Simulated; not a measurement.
**CrTe2: which magnetic order is lowest**

Wanted: the moments of CrTe2 and the energy of each order that was tried.

Method: PBE with U = 3.5 eV on Cr d; plane-wave spin-polarised DFT, collinear, PAW, self-consistent single point; PAW set soft_1.

## (1) Starting point

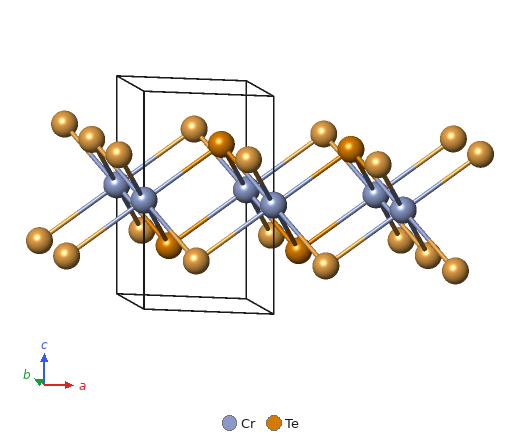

Start, viewed slightly off an axis; chromium light blue, tellurium orange. 2×1×1 cells are drawn. Some periodic images of atoms are drawn too.

## (2) Run 1 (ferro +)

The first start has every moment pointing the same way.

The input, input.yaml:

```yaml
crystal:
  lattice:
    - [3.8632595901, 0.0, 0.0]
    - [-1.9316297951, 3.3456809465, 0.0]
    - [0.0, 0.0, 6.1995532122]
  atoms:
    - { symbol: Cr, position: [0.0, 0.0, 0.5], spin: 3.0 }
    - { symbol: Te, position: [0.33333333, 0.66666667, 0.25212453] }
    - { symbol: Te, position: [0.66666667, 0.33333333, 0.74787547] }
magnetization:
  spin_polarized: true
kpoints:
  mp_grid: { grid: [8, 8, 4] }
hamiltonian:
  xc: pbe
  hubbard:
    sites: [{ species: Cr, l: d, u_eff: 3.5 }]
    projectors: ortho-atomic
  pseudopotentials: { kind: paw, paw: { folder: soft_1 } }
scf:
  occupations: { method: fermi_dirac, width: 0.05 }
checkpoint:
  write: ground.run
  compress: false
  write_wavefunctions: false
  write_every: 100000
```

Launch:

```sh
dft run input.yaml --threads 4 --pin off --max-ram 8192MiB --backend cpu --events-out ev --progress --plain --runs-dir out
```

Numbers of over 12 decimals in the logs are rounded to 6 here.

Log:

```text
Engine: dft, aarch64-unknown-linux-gnu
Pseudopotentials: kind: paw
Pseudopotential: Cr, paw, valence charge 14, recommended cutoff 420 eV (normal), soft_1/Cr.paw
Pseudopotential: Te, paw, valence charge 16, recommended cutoff 420 eV (normal), soft_1/Te.paw
Functional definition: PBE
  parameter kappa = 0.804
  parameter beta = 0.066725
  exchange = pbe_x(kappa = kappa, mu = beta*pi^2/3)
  correlation = pbe_c(beta = beta)
Crystal: 3 atoms, lattice volume = 80.131 Å³
Basis set: ecut = 420 eV, 1557 PW (Γ)
Bands: 30, of which v1, the nominal top of the filled ones, is band 23 counted from 1 (22 counted from 0)
Symmetry: 12 space group operations
Space group: P-3m1 (ITA 164), of the structure as read, at distance tolerance 4.3e-5 Å
Magnetic group: BNS 164.85 (UNI 1315), of the structure as read, at distance tolerance 4.3e-5 Å
k-points: 35 of 256
Non-local potential: Cr, projectors of the file, l = 0: 3, l = 1: 2, l = 2: 3, l = 3: 1
Non-local potential: Te, projectors of the file, l = 0: 2, l = 1: 2, l = 2: 2, l = 3: 1
PAW form: soft (Blöchl's): semilocal exchange-correlation on the pseudo side does not see the compensation charge
PAW one-centre angular grid: Cr, 590 points (default); XC on 64 Gauss nodes
PAW one-centre angular grid: Te, 590 points (default); XC on 64 Gauss nodes
Initial density: superposition of atomic densities (chi_scale 0.1, normalization cell)
Starting moments: Σ|m| = 3 μB on 1 of 3 sites
Initial wavefunctions: pseudopotential atomic-orbital guess
Functional: x = pbe(κ = 0.804, μ = 0.219515), c = pbe(β = 0.066725)
SCF iter   1: F=—  HF=-17336.417901 eV  |F-HF|=—  |Δ(HF+E_count)|=         —  Δρ=6.53e-2 (↑6.53e-2 ↓3.16e-2)  dr2=7.78e0  dr2_m=4.92e-1  M=2.331 μB ∫|m|=3.579 μB  β_m=0.30  ethr=3.10e-3  ⟨swp⟩=8.0  Hψ=9983  notcnv=0
preconditioner: auto → Kerker (q_TF=auto, 2.487 Å⁻¹)  [metal: Δε(μ)=0.010 eV  Ē_g=8.607 eV  σ=0.050 eV  W_gap=0.05  n_scr=22 (ndim 8)  ℏωp=17.6 eV  f_vac=0.011  D(μ)=2.92/eV (n_scr^D=22)]
spin=Collinear: Kerker preconditioning applied to the charge; magnetization (m = ρ↑ − ρ↓) channel mixes plain (no charge-response kernel on spin).
SCF iter   2: F=—  HF=-17335.877287 eV  |F-HF|=—  |Δ(HF+E_count)|=   5.41e-1  Δρ=1.92e-2 (↑1.92e-2 ↓1.86e-2)  dr2=3.70e-1  dr2_m=1.97e-1  M=2.841 μB ∫|m|=4.147 μB  β_m=1.00  ethr=3.10e-3  ⟨swp⟩=3.0  Hψ=4852  notcnv=0  defer=112
SCF iter   3: F=—  HF=-17336.140861 eV  |F-HF|=—  |Δ(HF+E_count)|=   2.64e-1  Δρ=7.47e-3 (↑7.47e-3 ↓7.30e-3)  dr2=2.24e-1  dr2_m=5.31e-3  M=2.771 μB ∫|m|=4.397 μB  β_m=1.00  ethr=8.04e-4  ⟨swp⟩=2.3  Hψ=3509  notcnv=0  defer=110
SCF iter   4: F=—  HF=-17336.208263 eV  |F-HF|=—  |Δ(HF+E_count)|=   6.74e-2  Δρ=4.49e-3 (↑4.49e-3 ↓2.98e-3)  dr2=3.78e-2  dr2_m=1.05e-3  M=2.743 μB ∫|m|=4.463 μB  β_m=0.30  ethr=4.87e-4  ⟨swp⟩=2.8  Hψ=3603  notcnv=0  defer=110
Mixer restart at iter 4: flushing history
spin-set hold released at iteration 4 (site moments contracting): the magnetisation degrees of freedom join the quasi-Newton model from the next iteration; the mixer history was flushed
SCF iter   5: F=—  HF=-17336.252898 eV  |F-HF|=—  |Δ(HF+E_count)|=   4.46e-2  Δρ=2.65e-3 (↑2.65e-3 ↓1.43e-3)  dr2=2.57e-2  dr2_m=1.88e-3  M=2.766 μB ∫|m|=4.504 μB  β_m=0.51  ethr=8.21e-5  ⟨swp⟩=2.1  Hψ=3936  notcnv=0  defer=110
SCF iter   6: F=—  HF=-17336.294197 eV  |F-HF|=—  |Δ(HF+E_count)|=   4.13e-2  Δρ=1.79e-3 (↑1.79e-3 ↓9.45e-4)  dr2=1.50e-2  dr2_m=7.71e-4  M=2.767 μB ∫|m|=4.514 μB  β_m=0.76  ethr=5.60e-5  ⟨swp⟩=1.5  Hψ=2356  notcnv=0  defer=110
SCF iter   7: F=—  HF=-17336.308432 eV  |F-HF|=—  |Δ(HF+E_count)|=   1.42e-2  Δρ=7.19e-4 (↑7.19e-4 ↓4.05e-4)  dr2=2.16e-3  dr2_m=4.82e-5  M=2.764 μB ∫|m|=4.514 μB  β_m=0.88  ethr=3.27e-5  ⟨swp⟩=1.9  Hψ=2494  notcnv=0  defer=110
SCF iter   8: F=—  HF=-17336.308574 eV  |F-HF|=—  |Δ(HF+E_count)|=   1.42e-4  Δρ=1.71e-4 (↑1.71e-4 ↓1.46e-4)  dr2=2.51e-4  dr2_m=4.75e-6  M=2.764 μB ∫|m|=4.507 μB  β_m=0.93  ethr=4.69e-6  ⟨swp⟩=2.0  Hψ=2546  notcnv=0  defer=110
SCF iter   9: F=—  HF=-17336.308650 eV  |F-HF|=—  |Δ(HF+E_count)|=   7.60e-5  Δρ=3.48e-4 (↑3.48e-4 ↓1.44e-4)  dr2=3.06e-4  dr2_m=9.08e-6  M=2.765 μB ∫|m|=4.507 μB  β_m=0.96  ethr=5.46e-7  ⟨swp⟩=2.4  Hψ=3090  notcnv=0  defer=110
[...]
SCF 1 converged in 13 iterations: F = -17336.308635 eV  dr2 = 1.34e-8
  greatest PAW one-centre occupation: 1.000 electrons in one spin orbital (limit 2), on the Cr atom at site 0 (counted from 0), in its partial waves of l = 0
Symmetry: 4 space group operations
k-points: 78 of 256
Initial density: read from a saved state, or passed on in memory by an earlier SCF of this step, an earlier step, the calling program or the single point that the run made first
Starting moments: Σ|m| = 3 μB on 1 of 3 sites; this step starts from the density that it was given
[...]
preconditioner: auto → Kerker (q_TF=auto, 2.487 Å⁻¹)  [metal: Δε(μ)=0.011 eV  Ē_g=8.703 eV  σ=0.050 eV  W_gap=0.06  n_scr=22 (ndim 8)  ℏωp=17.6 eV  f_vac=0.021  D(μ)=1.14/eV (n_scr^D=2)]
spin=Collinear: Kerker preconditioning applied to the charge; magnetization (m = ρ↑ − ρ↓) channel mixes plain (no charge-response kernel on spin).
[...]
SCF iter   3: F=—  HF=-17336.308584 eV  |F-HF|=—  |Δ(HF+E_count)|=   1.94e-3  Δρ=2.36e-4 (↑1.39e-4 ↓2.36e-4)  dr2=9.30e-5  dr2_m=9.67e-6  M=2.763 μB ∫|m|=4.491 μB  ethr=2.17e-6  ⟨swp⟩=1.0  Hψ=11366  notcnv=0
SCF iter   4: F=—  HF=-17336.308635 eV  |F-HF|=—  |Δ(HF+E_count)|=   5.11e-5  Δρ=7.54e-6 (↑7.54e-6 ↓7.13e-6)  dr2=1.09e-7  dr2_m=2.06e-8  M=2.764 μB ∫|m|=4.504 μB  ethr=2.02e-7  ⟨swp⟩=1.0  Hψ=9984  notcnv=0
SCF iter   5: F=-17336.308635 eV  HF=-17336.308635 eV  |F-HF|=2.91e-11  |Δ(HF+E_count)|=   3.65e-8  Δρ=5.98e-7 (↑5.98e-7 ↓4.93e-7)  dr2=3.28e-10  dr2_m=1.35e-10  M=2.764 μB ∫|m|=4.504 μB  ethr=2.17e-10  ⟨swp⟩=1.1  Hψ=11470  notcnv=0
SCF iter   6: F=-17336.308635 eV  HF=-17336.308635 eV  |F-HF|=1.09e-11  |Δ(HF+E_count)|=  4.73e-11  Δρ=5.93e-7 (↑5.93e-7 ↓4.84e-7)  dr2=3.04e-10  dr2_m=1.36e-10  M=2.764 μB ∫|m|=4.504 μB  ethr=1.00e-12  ⟨swp⟩=1.0  Hψ=17489  notcnv=0
SCF 2 converged in 6 iterations: F = -17336.308635 eV  dr2 = 3.04e-10
SCF iter   1: F=—  HF=-17335.705654 eV  |F-HF|=—  |Δ(HF+E_count)|=         —  Δρ=1.92e-2 (↑1.92e-2 ↓4.82e-4)  dr2=2.88e-1  dr2_m=6.82e-2  M=2.707 μB ∫|m|=4.198 μB  ethr=2.17e-6  ⟨swp⟩=1.2  Hψ=37916  notcnv=0
preconditioner: auto → Kerker (q_TF=auto, 2.487 Å⁻¹)  [metal: Δε(μ)=0.028 eV  Ē_g=8.702 eV  σ=0.050 eV  W_gap=0.14  n_scr=22 (ndim 8)  ℏωp=17.6 eV  f_vac=0.021  D(μ)=1.23/eV (n_scr^D=2)]
spin=Collinear: Kerker preconditioning applied to the charge; magnetization (m = ρ↑ − ρ↓) channel mixes plain (no charge-response kernel on spin).
SCF iter   2: F=—  HF=-17336.310709 eV  |F-HF|=—  |Δ(HF+E_count)|=         —  Δρ=1.41e-3 (↑1.41e-3 ↓9.71e-4)  dr2=9.97e-3  dr2_m=5.04e-4  M=2.765 μB ∫|m|=4.475 μB  ethr=2.17e-6  ⟨swp⟩=1.0  Hψ=23140  notcnv=0
SCF iter   3: F=—  HF=-17336.308579 eV  |F-HF|=—  |Δ(HF+E_count)|=   2.13e-3  Δρ=2.16e-4 (↑1.15e-4 ↓2.16e-4)  dr2=3.79e-5  dr2_m=1.34e-5  M=2.764 μB ∫|m|=4.492 μB  ethr=2.17e-6  ⟨swp⟩=1.0  Hψ=11349  notcnv=0
SCF iter   4: F=—  HF=-17336.308635 eV  |F-HF|=—  |Δ(HF+E_count)|=   5.62e-5  Δρ=7.81e-6 (↑7.81e-6 ↓6.38e-6)  dr2=1.35e-7  dr2_m=1.79e-8  M=2.764 μB ∫|m|=4.504 μB  ethr=8.24e-8  ⟨swp⟩=1.1  Hψ=10033  notcnv=0
SCF iter   5: F=-17336.308635 eV  HF=-17336.308635 eV  |F-HF|=8.73e-11  |Δ(HF+E_count)|=   2.09e-8  Δρ=5.51e-7 (↑5.51e-7 ↓4.63e-7)  dr2=3.79e-10  dr2_m=1.15e-10  M=2.764 μB ∫|m|=4.504 μB  ethr=2.17e-10  ⟨swp⟩=1.4  Hψ=11315  notcnv=0
SCF iter   6: F=-17336.308635 eV  HF=-17336.308635 eV  |F-HF|=5.82e-11  |Δ(HF+E_count)|=  5.09e-11  Δρ=5.44e-7 (↑5.44e-7 ↓4.47e-7)  dr2=3.47e-10  dr2_m=1.14e-10  M=2.764 μB ∫|m|=4.504 μB  ethr=1.00e-12  ⟨swp⟩=1.0  Hψ=17483  notcnv=0
SCF 3 converged in 6 iterations: F = -17336.308635 eV  dr2 = 3.47e-10
an SCF from another whole filling of 1 corrected shell (1 electron), with 8 of the crystal's symmetry operations given up (78 k-points in place of 35), reached no lower state that the run goes on to. This is no proof of a minimum. Whole fillings of corrected shells: 2 of 2 tried, 0 with no close
SCF converged after 13 iterations
Magnetization: 2.7643 μB (24.3821 up, 21.6179 down)
Absolute magnetization: 4.5087 μB (∫|ρ↑−ρ↓|, with the PAW one-centre terms)
Spin contamination: 0.5953 ħ² per cell (⟨S²⟩ above its minimum at these occupations)
Per-site moments (μB) at R_I (Å): [(3.339113, 1.117291), (-0.256871, 1.117291), (-0.256871, 1.117291)]
Free energy (F): -17336.308635 eV
Harris-Foulkes:  -17336.308635 eV  (|F-HF|=1.00e-8)
Internal energy: -17336.297037 eV  (E = F + TS)
E sigma→0 (E₀):  -17336.302836 eV
Entropy (-TS):   -0.011598 eV (-3.866 meV/atom)
Fermi energy:    9.552703 eV
--- Per-component energies (eV) ---
  E_band       = -751.941531
  E_kinetic    = 646.002729
  E_local      = -5172.099433  (includes V_loc(G=0)·N_el)
  E_nonlocal   = 181.088827
  E_hartree    = 2509.173808
  E_xc         = -359.022090
  E_vxc        = -348.886756  (∫ρ·V_xc dr)
  E_hubbard    = 1.781211  (on-site DFT+U / exact-exchange correction)
  E_vhub       = -5.189606  (the Hubbard potential's part of the band-sum identity)
  E_paw        = -10567.312026  (= ΣΔE_a)
  E_vpaw       = -1071.205275  (= ΣTr[D̂ρ^β])
  E_aug_tail   = 0.001033  (compensation charges beyond the density's cutoff)
  E_ewald      = -4575.911095
  E_smearing   = -0.011598  (= −TS)
  E_closure    = -0.000000  (closes the sum)
  Σ components = -17336.308635   (vs F -17336.308635, Δ=0.00e0)
Occupation matrices written to <dir>
```

Run time: 60 s. Hardware: 4 threads of Arm Neoverse V1, shared host; peak memory 1.1 GiB.

In the SCF lines HF is the Harris–Foulkes energy and dr2 the Hartree energy of the density residual, in eV; the loop may stop once dr2 is under the threshold and the program's other checks hold. Hψ counts applications of the Hamiltonian.

Site moment by atom:

```csv
atom,site moment (μB)
Cr1,3.34
Te2,-0.26
Te3,-0.26
```

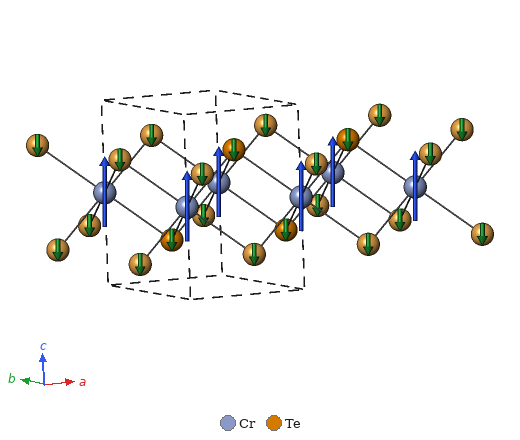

Site moment as arrows, the longest 3.34 μB. Up and down stand for the sign. Arrows give size and sign along the axis of quantisation, drawn up and down the page. Each arrow also spans its atom, so small moments look longer than they are. The two directions have two colours. 2×1×1 cells are drawn. Some periodic images of atoms are drawn too.

The run ends ferromagnetic, with moments up to 3.34 μB.

## (3) Order 2, typed as antiferro q=(0,1/2,0) +−

Wavevectors q are in fractions of the reciprocal vectors of the first cell as typed.

Now an order with opposed moments, at the same cutoff and smearing.

The shells start from the occupation matrices of the lowest run so far, in the hope that the orders share one orbital state.

This order needs a doubled cell of 6 atoms.

The input, input.yaml:

```yaml
crystal:
  lattice:
    - [3.8632595901, 0.0, 0.0]
    - [-3.8632595902, 6.691361893, 0.0]
    - [0.0, 0.0, 6.1995532122]
  atoms:
    - { symbol: Cr, position: [0.0, 0.0, 0.5], spin: 3.0 }
    - { symbol: Cr, position: [0.0, 0.5, 0.5], spin: -3.0 }
    - { symbol: Te, position: [0.33333333, 0.333333335, 0.25212453] }
    - { symbol: Te, position: [0.33333333, 0.833333335, 0.25212453] }
    - { symbol: Te, position: [0.66666667, 0.166666665, 0.74787547] }
    - { symbol: Te, position: [0.66666667, 0.666666665, 0.74787547] }
magnetization:
  spin_polarized: true
kpoints:
  mp_grid: { grid: [8, 4, 4] }
hamiltonian:
  xc: pbe
  hubbard:
    occupation_matrices:
      a0_more:
        matrix:
          - [0.9782, 0.0, 0.0, 0.0, 0.0]
          - [0.0, 0.7838, 0.0, 0.0, 0.1279]
          - [0.0, 0.0, 0.7838, 0.1279, 0.0]
          - [0.0, 0.0, 0.1279, 0.8932, 0.0]
          - [0.0, 0.1279, 0.0, 0.0, 0.8932]
      a0_less:
        matrix:
          - [0.0527, 0.0, 0.0, 0.0, 0.0]
          - [0.0, 0.1872, 0.0, 0.0, -0.0929]
          - [0.0, 0.0, 0.1872, -0.0929, 0.0]
          - [0.0, 0.0, -0.0929, 0.1209, 0.0]
          - [0.0, -0.0929, 0.0, 0.0, 0.1209]
    sites:
      - { site: 0, l: d, u_eff: 3.5, starting_ns: [{ spin: up, occupation_matrix: a0_more }, { spin: down, occupation_matrix: a0_less }] }
      - { site: 1, l: d, u_eff: 3.5, starting_ns: [{ spin: up, occupation_matrix: a0_less }, { spin: down, occupation_matrix: a0_more }] }
    projectors: ortho-atomic
  pseudopotentials: { kind: paw, paw: { folder: soft_1 } }
scf:
  occupations: { method: fermi_dirac, width: 0.05 }
  lower_state_search: "off"
checkpoint:
  write: ground.run
  compress: false
  write_wavefunctions: false
  write_every: 100000
```

Log:

```text
[...]
Crystal: 6 atoms, lattice volume = 160.261 Å³
Basis set: ecut = 420 eV, 3123 PW (Γ)
Bands: 59, of which v1, the nominal top of the filled ones, is band 46 counted from 1 (45 counted from 0)
Symmetry: 4 space group operations
[...]
k-points: 46 of 128
[...]
Starting moments: Σ|m| = 6 μB on 2 of 6 sites
Starting magnetic order: antiferromagnet; a translation exchanges its spin sublattices: spin-degenerate at every k-point
[...]
SCF iter   1: F=—  HF=-34673.204465 eV  |F-HF|=—  |Δ(HF+E_count)|=         —  Δρ=4.76e-2 (↑4.76e-2 ↓4.76e-2)  dr2=1.33e1  dr2_m=8.18e-1  M=0.000 μB ∫|m|=6.735 μB  β_m=1.00  ethr=3.10e-3  ⟨swp⟩=6.1  Hψ=10358  notcnv=0  defer=72
[...]
SCF iter  13: F=-34672.446902 eV  HF=-34672.446902 eV  |F-HF|=2.93e-9  |Δ(HF+E_count)|=   2.04e-7  Δρ=9.15e-7 (↑9.15e-7 ↓9.15e-7)  dr2=9.77e-9  dr2_m=9.22e-11  M=0.000 μB ∫|m|=8.219 μB  ethr=1.09e-10  ⟨swp⟩=3.0  Hψ=5709  notcnv=0
SCF 1 converged in 13 iterations: F = -34672.446902 eV  dr2 = 9.77e-9
[...]
SCF converged after 13 iterations
Magnetization: 0.0000 μB (46.0000 up, 46.0000 down)
Absolute magnetization: 8.2149 μB (∫|ρ↑−ρ↓|, with the PAW one-centre terms)
[...]
Per-site moments (μB) at R_I (Å): [(3.315915, 1.117291), (-3.315915, 1.117291), (0.067689, 1.117291), (-0.067689, 1.117291), (-0.067689, 1.117291), (0.067689, 1.117291)]
Free energy (F): -34672.446902 eV
[...]
Internal energy: -34672.417258 eV  (E = F + TS)
E sigma→0 (E₀):  -34672.432080 eV
Entropy (-TS):   -0.029644 eV (-4.941 meV/atom)
Fermi energy:    9.616580 eV
[...]
--- Specified on-site occupations, and those of the state reported ---
  electrons in the specified blocks: 10.0022 specified, 9.9786 found
  site 1 (l=d) ↓: largest change of an orbital's occupation 0.0206; electrons 4.3322 specified, 4.3165 found; spectral distance 0.0201
  site 0 (l=d) ↑: largest change of an orbital's occupation 0.0206; electrons 4.3322 specified, 4.3165 found; spectral distance 0.0201
[...]
Occupation matrices written to <dir>
```

It took 9.3 s on 4 threads; peak memory 0.97 GiB; 35 s of CPU time.

Site moment by atom:

```csv
atom,site moment (μB)
Cr1,3.32
Cr2,-3.32
Te3,0.07
Te4,-0.07
Te5,-0.07
Te6,0.07
```

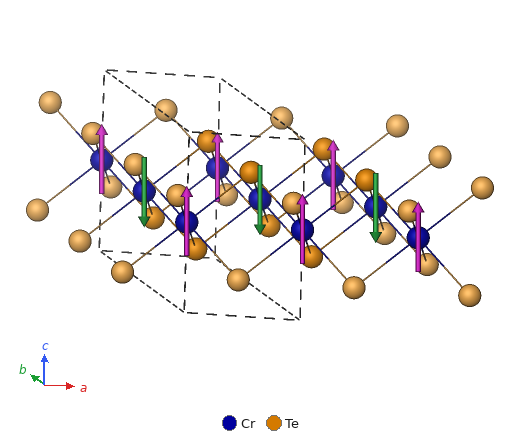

Site moment as arrows, the longest 3.32 μB. Up and down stand for the sign. Arrows give size and sign along the axis of quantisation, drawn up and down the page. The two directions have two colours. 2×1×1 cells are drawn. Some periodic images of atoms are drawn too.

The run ends antiferromagnetic, with moments up to 3.32 μB, 28.4 meV an atom above the first run in free energy.

## (4) Run 3 (antiferro q=(0,0,1/2) +−)

A self-consistent run from these starting moments shows which magnetic state they lead to.

The shells start from the occupation matrices of the lowest run so far, in the hope that the orders share one orbital state.

This order needs a doubled cell of 6 atoms.

This run holds the same structure in another cell (b 7.727 → 3.863 Å, c 6.200 → 12.399 Å).

input.yaml, the sections that differ from step 3:

```yaml
crystal:
  lattice:
    - [3.8632595901, 0.0, 0.0]
    - [-1.9316297951, 3.3456809465, 0.0]
    - [0.0, 0.0, 12.3991064244]
  atoms:
    - { symbol: Cr, position: [0.0, 0.0, 0.25], spin: 3.0 }
    - { symbol: Cr, position: [0.0, 0.0, 0.75], spin: -3.0 }
    - { symbol: Te, position: [0.33333333, 0.66666667, 0.126062265] }
    - { symbol: Te, position: [0.33333333, 0.66666667, 0.626062265] }
    - { symbol: Te, position: [0.66666667, 0.33333333, 0.373937735] }
    - { symbol: Te, position: [0.66666667, 0.33333333, 0.873937735] }
kpoints:
  mp_grid: { grid: [8, 8, 2] }
# magnetization, hamiltonian, scf, checkpoint: as in step 3
```

Log:

```text
[...]
Crystal: 6 atoms, lattice volume = 160.261 Å³
Basis set: ecut = 420 eV, 3125 PW (Γ)
Bands: 59, of which v1, the nominal top of the filled ones, is band 46 counted from 1 (45 counted from 0)
Symmetry: 12 space group operations
[...]
k-points: 20 of 128
[...]
Starting moments: Σ|m| = 6 μB on 2 of 6 sites
[...]
Free energy (F): -34672.694296 eV
[...]
Internal energy: -34672.679021 eV  (E = F + TS)
E sigma→0 (E₀):  -34672.686658 eV
Entropy (-TS):   -0.015275 eV (-2.546 meV/atom)
Fermi energy:    9.604727 eV
[...]
--- Specified on-site occupations, and those of the state reported ---
  electrons in the specified blocks: 10.0022 specified, 9.9915 found
[...]
Occupation matrices written to <dir>
[key lines of the parts left out:]
SCF converged after 12 iterations
Magnetization: 0.0000 μB (46.0000 up, 46.0000 down)
```

Run time: 3.8 s. Hardware: 4 threads; peak memory 0.7 GiB; 14 s of CPU time.

Site moment by atom:

```csv
atom,site moment (μB)
Cr1,3.40
Cr2,-3.40
Te3,-0.26
Te4,0.26
Te5,-0.26
Te6,0.26
```

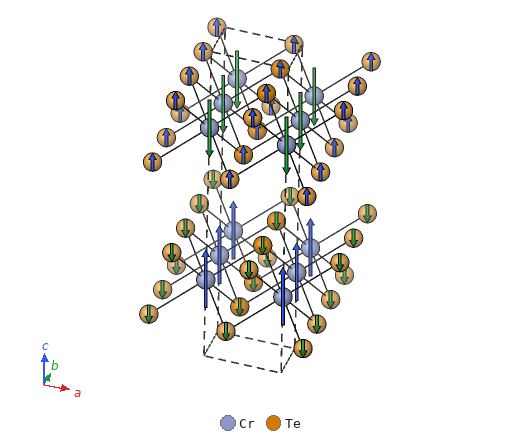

Site moment as arrows, the longest 3.40 μB. Up and down stand for the sign. Arrows give size and sign along the axis of quantisation, drawn up and down the page. Each arrow also spans its atom, so small moments look longer than they are. The two directions have two colours. 1×2×1 cells are drawn. Some periodic images of atoms are drawn too.

The run ends antiferromagnetic, with moments up to 3.40 μB, 12.8 meV an atom below the first run in free energy.

(Continued in part 2 of 2.)

[Logs and program files are shortened in this print: banners, set-up blocks, solver, clock and traceback lines can be left out without a mark of their own.]

[Logs are printed without paths, hosts, clocks, repeated set-up lines and the standing remarks that a program may print on its own settings, such as how far it seeks lower states.]

[Hosts, paths, dates, database ids (printed as entryN), source tags and the programs' standing remarks are cut or masked in the printed files.]

[Where a cell is said to come from a database of computed structures, the database is the Materials Project.]
